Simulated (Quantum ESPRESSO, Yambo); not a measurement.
# Quasiparticle gap of TiO2 (Anatase) in Yambo, part 2 of 3

How does a plane-wave GW calculation on TiO2 (Anatase) run from the first input to the gap?

Quantum ESPRESSO 7.5 and Yambo 5.3.0; PBE and many-body steps on it, plane waves. Known limits of the many-body steps: not at the basis limit.

So far. Step 2 (Ground state): The gap is indirect, with the least direct gap 0.31 eV higher.

### 3. Bands along the symmetry lines

Level of this step: DFT, PBE, plane waves, norm-conserving pseudopotentials (Quantum ESPRESSO).

Levels along a band path, at the cheap level, show where the edges lie and whether the meshes to come will hold them.

Contents of pw.in:

```
&control
  calculation = 'bands'
  prefix = 'x'
  outdir = 'o'
  pseudo_dir = 'pseudo'
/
&system
  ibrav = 0
  nat = 6
  ntyp = 2
  ecutwfc = 76.0
  nbnd = 30
  force_symmorphic = .true.
/
&electrons
  conv_thr = 1e-9
  electron_maxstep = 80
  diago_full_acc = .true.
  diago_thr_init = 5e-6
/
ATOMIC_SPECIES
  Ti 47.867 Ti.upf
  O 15.999 O.upf
CELL_PARAMETERS angstrom
  -1.8921000000 1.8921000000 4.7573000000
  1.8921000000 -1.8921000000 4.7573000000
  1.8921000000 1.8921000000 -4.7573000000
ATOMIC_POSITIONS crystal
  Ti 0.0000000000 0.0000000000 0.0000000000
  Ti 0.7500000000 0.2500000000 0.5000000000
  O 0.2081000000 0.2081000000 0.0000000000
  O 0.9581000000 0.4581000000 0.5000000000
  O 0.5419000000 0.0419000000 0.5000000000
  O 0.7919000000 0.7919000000 0.0000000000
K_POINTS crystal
  76
  0.00000000 0.00000000 0.00000000 1
  0.00000000 0.00000000 0.06250000 1
  0.00000000 0.00000000 0.12500000 1
  0.00000000 0.00000000 0.18750000 1
  0.00000000 0.00000000 0.25000000 1
  0.00000000 0.00000000 0.31250000 1
  0.00000000 0.00000000 0.37500000 1
  0.00000000 0.00000000 0.43750000 1
  0.00000000 0.00000000 0.50000000 1
  0.03125000 0.03125000 0.46875000 1
  0.06250000 0.06250000 0.43750000 1
  0.09375000 0.09375000 0.40625000 1
  0.12500000 0.12500000 0.37500000 1
  0.15625000 0.15625000 0.34375000 1
  0.18750000 0.18750000 0.31250000 1
  0.21875000 0.21875000 0.28125000 1
  0.25000000 0.25000000 0.25000000 1
  0.21875000 0.28125000 0.21875000 1
  0.18750000 0.31250000 0.18750000 1
  0.15625000 0.34375000 0.15625000 1
  0.12500000 0.37500000 0.12500000 1
  0.09375000 0.40625000 0.09375000 1
  0.06250000 0.43750000 0.06250000 1
  0.03125000 0.46875000 0.03125000 1
  0.00000000 0.50000000 0.00000000 1
  0.00000000 0.43750000 0.00000000 1
  0.00000000 0.37500000 0.00000000 1
  0.00000000 0.31250000 0.00000000 1
  0.00000000 0.25000000 0.00000000 1
  0.00000000 0.18750000 0.00000000 1
  0.00000000 0.12500000 0.00000000 1
  0.00000000 0.06250000 0.00000000 1
  0.00000000 0.00000000 0.00000000 1
  0.06250000 0.06250000 -0.06250000 1
  0.12500000 0.12500000 -0.12500000 1
  0.18750000 0.18750000 -0.18750000 1
  0.25000000 0.25000000 -0.25000000 1
  0.31250000 0.31250000 -0.31250000 1
  0.37500000 0.37500000 -0.37500000 1
  0.43750000 0.43750000 -0.43750000 1
  0.50000000 0.50000000 -0.50000000 1
  0.47369330 0.52630670 -0.47369330 1
  0.44738660 0.55261340 -0.44738660 1
  0.42107990 0.57892010 -0.42107990 1
  0.39477321 0.60522679 -0.39477321 1
  0.36846651 0.63153349 -0.36846651 1
  0.34215981 0.65784019 -0.34215981 1
  0.31585311 0.68414689 -0.31585311 1
  0.28954641 0.71045359 -0.28954641 1
  -0.28954641 0.28954641 0.28954641 1
  -0.25335311 0.25335311 0.25335311 1
  -0.21715981 0.21715981 0.21715981 1
  -0.18096651 0.18096651 0.18096651 1
  -0.14477320 0.14477320 0.14477320 1
  -0.10857990 0.10857990 0.10857990 1
  -0.07238660 0.07238660 0.07238660 1
  -0.03619330 0.03619330 0.03619330 1
  0.00000000 0.00000000 0.00000000 1
  0.00000000 0.00000000 0.50000000 1
  -0.00988660 0.00988660 0.50000000 1
  -0.01977321 0.01977321 0.50000000 1
  -0.02965981 0.02965981 0.50000000 1
  -0.03954642 0.03954642 0.50000000 1
  -0.04943302 0.04943302 0.50000000 1
  -0.05931962 0.05931962 0.50000000 1
  -0.06920623 0.06920623 0.50000000 1
  -0.07909283 0.07909283 0.50000000 1
  0.50000000 0.50000000 -0.07909283 1
  0.50000000 0.50000000 -0.13170623 1
  0.50000000 0.50000000 -0.18431962 1
  0.50000000 0.50000000 -0.23693302 1
  0.50000000 0.50000000 -0.28954642 1
  0.50000000 0.50000000 -0.34215981 1
  0.50000000 0.50000000 -0.39477321 1
  0.50000000 0.50000000 -0.44738660 1
  0.50000000 0.50000000 -0.50000000 1
```

Command:

```sh
> OMP_NUM_THREADS=1 mpirun -n 8 pw.x -nk 8 -in pw.in > pw.out
```

Output:

```text
[banner, memory and clock lines left out]
Program PWSCF v.7.5 starts

     Atomic positions and unit cell read from directory:
     o/x.save/

     Message from routine setup:
     using ibrav=0 with symmetry is DISCOURAGED, use correct ibrav instead

     G-vector sticks info

     bravais-lattice index     =            0
     lattice parameter (alat)  =      10.3145  a.u.
     unit-cell volume          =     459.7326 (a.u.)^3
     number of atoms/cell      =            6
     number of atomic types    =            2
     number of electrons       =        48.00
     number of Kohn-Sham states=           30
     kinetic-energy cutoff     =      76.0000  Ry
     charge density cutoff     =     304.0000  Ry
     Exchange-correlation= PBE
                           (   1   4   3   4   0   0   0)

     celldm(1)=  10.314510  celldm(2)=   0.000000  celldm(3)=   0.000000
     celldm(4)=   0.000000  celldm(5)=   0.000000  celldm(6)=   0.000000

     crystal axes: (cart. coord. in units of alat)
               a(1) = (  -0.346653   0.346653   0.871587 )
               a(2) = (   0.346653  -0.346653   0.871587 )
               a(3) = (   0.346653   0.346653  -0.871587 )

     reciprocal axes: (cart. coord. in units 2 pi/alat)
               b(1) = (  0.000000  1.442367  0.573666 )
               b(2) = (  1.442367  0.000000  0.573666 )
               b(3) = (  1.442367  1.442367  0.000000 )
     Pseudo is Norm-conserving + core correction, Zval = 12.0
     Generated using ONCVPSP code by D. R. Hamann
     Using radial grid of 1586 points,  6 beta functions with:
     Pseudo is Norm-conserving + core correction, Zval =  6.0
     Generated using ONCVPSP code by D. R. Hamann
     Using radial grid of  936 points,  5 beta functions with:
     Ti               12.00    47.86700     Ti( 1.00)
     O                 6.00    15.99900     O ( 1.00)

      8 Sym. Ops. (no inversion) found

   Cartesian axes

     site n.     atom                  positions (alat units)
         1        Ti     tau(   1) = (   0.0000000   0.0000000   0.0000000  )
         2        Ti     tau(   2) = (   0.0000000   0.3466525   0.4357936  )
         3        O      tau(   3) = (   0.0000000   0.0000000   0.3627546  )
         4        O      tau(   4) = (   0.0000000   0.3466525   0.7985481  )
         5        O      tau(   5) = (  -0.0000000   0.3466525   0.0730390  )
         6        O      tau(   6) = (  -0.0000000  -0.0000000   1.3804197  )

     number of k points=    76
                       cart. coord. in units 2pi/alat
        k(    1) = (   0.0000000   0.0000000   0.0000000), wk =   0.0263158
        k(    2) = (   0.0901479   0.0901479   0.0000000), wk =   0.0263158
        k(    3) = (   0.1802958   0.1802958   0.0000000), wk =   0.0263158
[...]
[... 64 further rows ...]
        k(   75) = (   0.0758878   0.0758878   0.5736661), wk =   0.0263158
        k(   76) = (   0.0000000   0.0000000   0.5736661), wk =   0.0263158

     Dense  grid:    41149 G-vectors     FFT dimensions: (  60,  60,  60)

     The potential is recalculated from file :
     o/x.save/charge-density

     Starting wfcs are   36 randomized atomic wfcs

     Band Structure Calculation

     End of band structure calculation

          k = 0.0000 0.0000 0.0000 (  5117 PWs)   bands (ev):

   -49.0007 -48.9397 -25.4932 -25.2534 -25.2534 -25.1810 -25.1810 -25.0962
   -10.2630  -9.2466  -9.1005  -8.7619   3.3975   3.5164   3.5164   3.9209
     5.2684   5.2684   5.3152   6.5646   6.5681   6.5681   6.8689   6.8689
     9.4863  10.2324  11.3622  11.3623  11.3918  11.3919

          k = 0.0901 0.0901 0.0000 (  5120 PWs)   bands (ev):

[...]
9.6711  10.2622  11.1637  11.2868  11.2978  11.3682

          k = 0.1803 0.1803 0.0000 (  5138 PWs)   bands (ev):

[...]
10.0980  10.3136  10.8136  11.1474  11.1552  11.3660

[...]
k = 0.3794-0.0000 0.5737 (  5142 PWs)   bands (ev):

[...]
k = 0.8353 0.0000-0.0000 (  5132 PWs)   bands (ev):

[...]
k = 0.7309 0.0000-0.0000 (  5146 PWs)   bands (ev):

[...]
k = 0.6264-0.0000-0.0000 (  5156 PWs)   bands (ev):

[...]
k = 0.3132 0.0000-0.0000 (  5130 PWs)   bands (ev):

[...]
k = 0.8210 0.6214-0.0000 (  5140 PWs)   bands (ev):

[...]
k = 0.8353 0.6071-0.0000 (  5144 PWs)   bands (ev):

[...]
k = 0.0759 0.0759 0.5737 (  5118 PWs)   bands (ev):

[...]
9.9242   9.9242  11.1090  11.1090  11.4837  11.4838

          k = 0.0000 0.0000 0.5737 (  5116 PWs)   bands (ev):

[...]
-9.6754  -9.6754  -9.0353  -9.0353   3.6045   3.6045   3.6546   3.6546
     5.2970   5.2970   5.9883   5.9884   6.0725   6.0725   7.2092   7.2092
     9.8463   9.8463  11.1552  11.1552  11.6165  11.6165

     XML data file, pseudopotentials, collected wavefunctions
```

Run time: 24 s. Hardware: 8 MPI ranks of Intel Xeon Platinum 8375C at 2.90GHz (Ice Lake), shared host; peak memory 0.66 GiB; 3.1 min of CPU time.

This step gave:

```
gap                        : 2.141 eV
k of the valence top       : 0, 0, 0.4375
k of the conduction bottom : 0, 0, 0
least direct gap           : 2.492 eV
```

The gap is 2.141 eV, −0.045 eV from the run before at this level.

The electronic bands at the labelled points (eV, zero at the top of the highest filled band):

| point | band 21 | band 22 | band 23 | band 24 | band 25 | band 26 | band 27 | band 28 |
| --- | --- | --- | --- | --- | --- | --- | --- | --- |
| Γ | -0.78 | -0.78 | -0.48 | -0.48 | 2.14 | 2.89 | 4.02 | 4.02 |
| X | -2.07 | -2.07 | -0.05 | -0.05 | 3.38 | 3.38 | 3.85 | 3.85 |
| P | -1.60 | -1.60 | -0.24 | -0.24 | 3.61 | 3.61 | 3.64 | 3.64 |
| N | -1.96 | -0.95 | -0.86 | -0.65 | 3.27 | 3.58 | 3.60 | 3.70 |
| Γ | -0.78 | -0.78 | -0.48 | -0.48 | 2.14 | 2.89 | 4.02 | 4.02 |
| M | -1.27 | -1.27 | -0.14 | -0.14 | 2.50 | 2.50 | 3.81 | 3.81 |
| S | -1.20 | -0.94 | -0.91 | -0.84 | 3.24 | 3.52 | 3.60 | 3.66 |
| jump to S0 | -1.20 | -0.94 | -0.91 | -0.84 | 3.24 | 3.52 | 3.60 | 3.66 |
| Γ | -0.78 | -0.78 | -0.48 | -0.48 | 2.14 | 2.89 | 4.02 | 4.02 |
| jump to X | -2.07 | -2.07 | -0.05 | -0.05 | 3.38 | 3.38 | 3.85 | 3.85 |
| R | -1.91 | -1.91 | -0.09 | -0.09 | 3.35 | 3.35 | 3.79 | 3.79 |
| jump to G | -1.91 | -1.91 | -0.09 | -0.09 | 3.35 | 3.35 | 3.79 | 3.79 |
| M | -1.27 | -1.27 | -0.14 | -0.14 | 2.50 | 2.50 | 3.81 | 3.81 |

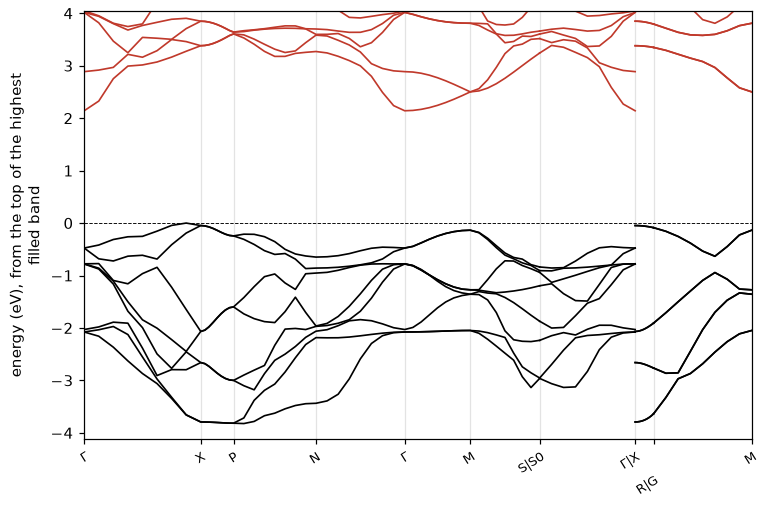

Electronic bands along the path; lines of filled and empty bands in two colours.

### 4. Empty states on the mesh, 4×4×4 mesh, 78 bands

The sums over transitions need many empty states on a uniform mesh; this step solves for them.

Contents of pw.in:

```
&control
  calculation = 'nscf'
  prefix = 'x'
  outdir = 'o'
  pseudo_dir = 'pseudo'
/
&system
  ibrav = 0
  nat = 6
  ntyp = 2
  ecutwfc = 76.0
  nbnd = 78
  force_symmorphic = .true.
/
&electrons
  conv_thr = 1e-9
  electron_maxstep = 80
  diago_full_acc = .true.
  diago_thr_init = 5e-6
/
ATOMIC_SPECIES
  Ti 47.867 Ti.upf
  O 15.999 O.upf
CELL_PARAMETERS angstrom
  -1.8921000000 1.8921000000 4.7573000000
  1.8921000000 -1.8921000000 4.7573000000
  1.8921000000 1.8921000000 -4.7573000000
ATOMIC_POSITIONS crystal
  Ti 0.0000000000 0.0000000000 0.0000000000
  Ti 0.7500000000 0.2500000000 0.5000000000
  O 0.2081000000 0.2081000000 0.0000000000
  O 0.9581000000 0.4581000000 0.5000000000
  O 0.5419000000 0.0419000000 0.5000000000
  O 0.7919000000 0.7919000000 0.0000000000
K_POINTS automatic
  4 4 4 0 0 0
```

Command:

```sh
> OMP_NUM_THREADS=1 mpirun -n 8 pw.x -nk 4 -in pw.in > pw.out
```

Output:

```text
[banner, memory and clock lines left out]
Program PWSCF v.7.5 starts

     Atomic positions and unit cell read from directory:
     o/x.save/

     Message from routine setup:
     using ibrav=0 with symmetry is DISCOURAGED, use correct ibrav instead

     bravais-lattice index     =            0
     lattice parameter (alat)  =      10.3145  a.u.
     unit-cell volume          =     459.7326 (a.u.)^3
     number of atoms/cell      =            6
     number of atomic types    =            2
     number of electrons       =        48.00
     number of Kohn-Sham states=           78
     kinetic-energy cutoff     =      76.0000  Ry
     charge density cutoff     =     304.0000  Ry
     Exchange-correlation= PBE
                           (   1   4   3   4   0   0   0)

     celldm(1)=  10.314510  celldm(2)=   0.000000  celldm(3)=   0.000000
     celldm(4)=   0.000000  celldm(5)=   0.000000  celldm(6)=   0.000000

     crystal axes: (cart. coord. in units of alat)
               a(1) = (  -0.346653   0.346653   0.871587 )
               a(2) = (   0.346653  -0.346653   0.871587 )
               a(3) = (   0.346653   0.346653  -0.871587 )

     reciprocal axes: (cart. coord. in units 2 pi/alat)
               b(1) = (  0.000000  1.442367  0.573666 )
               b(2) = (  1.442367  0.000000  0.573666 )
               b(3) = (  1.442367  1.442367  0.000000 )
     Pseudo is Norm-conserving + core correction, Zval = 12.0
     Generated using ONCVPSP code by D. R. Hamann
     Using radial grid of 1586 points,  6 beta functions with:
     Pseudo is Norm-conserving + core correction, Zval =  6.0
     Generated using ONCVPSP code by D. R. Hamann
     Using radial grid of  936 points,  5 beta functions with:
     Ti               12.00    47.86700     Ti( 1.00)
     O                 6.00    15.99900     O ( 1.00)

      8 Sym. Ops. (no inversion) found

   Cartesian axes

     site n.     atom                  positions (alat units)
         1        Ti     tau(   1) = (   0.0000000   0.0000000   0.0000000  )
         2        Ti     tau(   2) = (   0.0000000   0.3466525   0.4357936  )
         3        O      tau(   3) = (   0.0000000   0.0000000   0.3627546  )
         4        O      tau(   4) = (   0.0000000   0.3466525   0.7985481  )
         5        O      tau(   5) = (  -0.0000000   0.3466525   0.0730390  )
         6        O      tau(   6) = (  -0.0000000  -0.0000000   1.3804197  )

     number of k points=    13
                       cart. coord. in units 2pi/alat
        k(    1) = (   0.0000000   0.0000000   0.0000000), wk =   0.0312500
        k(    2) = (   0.3605917   0.3605917   0.0000000), wk =   0.1250000
        k(    3) = (  -0.7211833  -0.7211833   0.0000000), wk =   0.0625000
[...]
k(   12) = (  -1.0817750  -0.3605917   0.0000000), wk =   0.1250000
        k(   13) = (  -1.4423666  -1.4423666  -0.5736661), wk =   0.0312500

     Dense  grid:    41149 G-vectors     FFT dimensions: (  60,  60,  60)

     The potential is recalculated from file :
     o/x.save/charge-density

     Starting wfcs are   36 randomized atomic wfcs +   42 random wfcs

     Band Structure Calculation

     End of band structure calculation

          k = 0.0000 0.0000 0.0000 (  5117 PWs)   bands (ev):

   -49.0008 -48.9397 -25.4932 -25.2534 -25.2534 -25.1810 -25.1810 -25.0962
   -10.2630  -9.2466  -9.1005  -8.7619   3.3974   3.5164   3.5164   3.9209
     5.2684   5.2684   5.3151   6.5646   6.5681   6.5681   6.8689   6.8689
[...]
47.9104  48.9278  49.2445  49.2738  50.4139  50.9090

          k = 0.3606 0.3606 0.0000 (  5174 PWs)   bands (ev):

[...]
47.3417  47.8114  48.2788  48.8564  48.9115  49.7073

          k =-0.7212-0.7212 0.0000 (  5150 PWs)   bands (ev):

[...]
37.7118  37.7118  38.5846  38.5846  40.2942  40.2942  40.8240  40.8240
    42.4934  42.4934  43.6158  43.6158  45.1016  45.1016  45.5208  45.5208
    46.8734  46.8734  47.5100  47.5100  48.5639  48.5640

          k = 0.3606 0.0000 0.1434 (  5139 PWs)   bands (ev):

     [... further k-points ...]

     highest occupied, lowest unoccupied level (ev):     7.2976    9.4863

     XML data file, pseudopotentials, collected wavefunctions
```

Elapsed: 15 s, on 8 MPI ranks; peak memory 0.6 GiB; 1.9 min of CPU time.

Numbers from this step:

```
gap                                                           : 2.189 eV
k of the valence top                                          : 0, 0, -0.5
k of the conduction bottom                                    : 0, 0, 0
least direct gap                                              : 2.492 eV
k points computed                                             : 13
lowest point of the top converged band, above the valence top : 40.82 eV
```

On this mesh the gap is 2.189 eV.

(Continued in part 3 of 3.)

[Paths, hosts, dates, memory and timing lines, banners, echoed tables and standing remarks are left out of the program output.]

[Logs are printed without paths, hosts, clocks, repeated set-up lines and the standing remarks that a program may print on its own settings, such as how far it seeks lower states.]

[Runs of the session that timed out or met a known fault of the program may be left out.]

[Hosts, paths, dates, database ids (printed as entryN), source tags and the programs' standing remarks are cut or masked in the printed files.]
